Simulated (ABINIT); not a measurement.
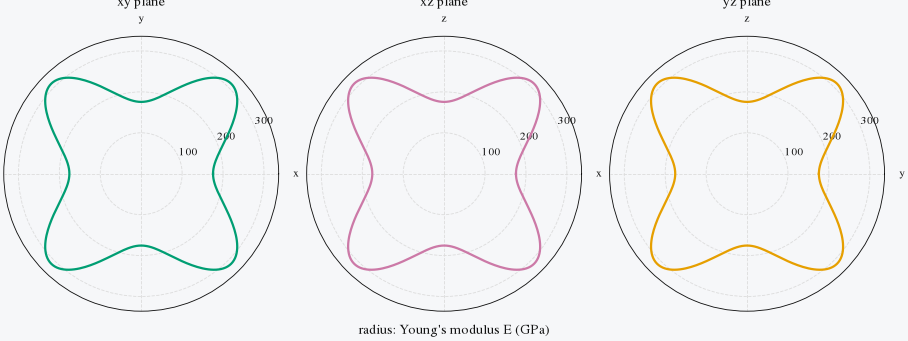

Plotted: Young's modulus as a function of direction in the xy, xz and yz planes for AlN, space group F-43m (No. 216).

Starting cell:
```
CELL_PARAMETERS angstrom
0.00000 2.18839 2.18839
2.18839 0.00000 2.18839
2.18839 2.18839 0.00000
ATOMIC_POSITIONS crystal
Al 0.00000 0.00000 0.00000
N 0.25000 0.25000 0.25000
```

Computed with ABINIT 10.8.3: plane-wave DFT, no spin polarisation; elastic constants in Voigt order on the axes of the given cell. Level: PBEsol.

k mesh 6×6×6; occupations fixed; potentials PseudoDojo NC SR PBEsol v0.4.1 standard; wave cutoff 1143 eV; program settings cutoff over hint 1.

Between which limits does E lie over all directions?

Over all directions E runs from 176 to 419 GPa, a ratio of 2.4.

What is E along the Cartesian axes and along their diagonal?

E is 176 GPa along x, y and z alike, and 419 GPa along the body diagonal x + y + z.

The PBEsol elastic-constant run behind this (2 atoms in its input) took 8.4 min on one thread of Intel Xeon Platinum 8375C (Ice Lake). The host was shared with other jobs, which can slow a run.
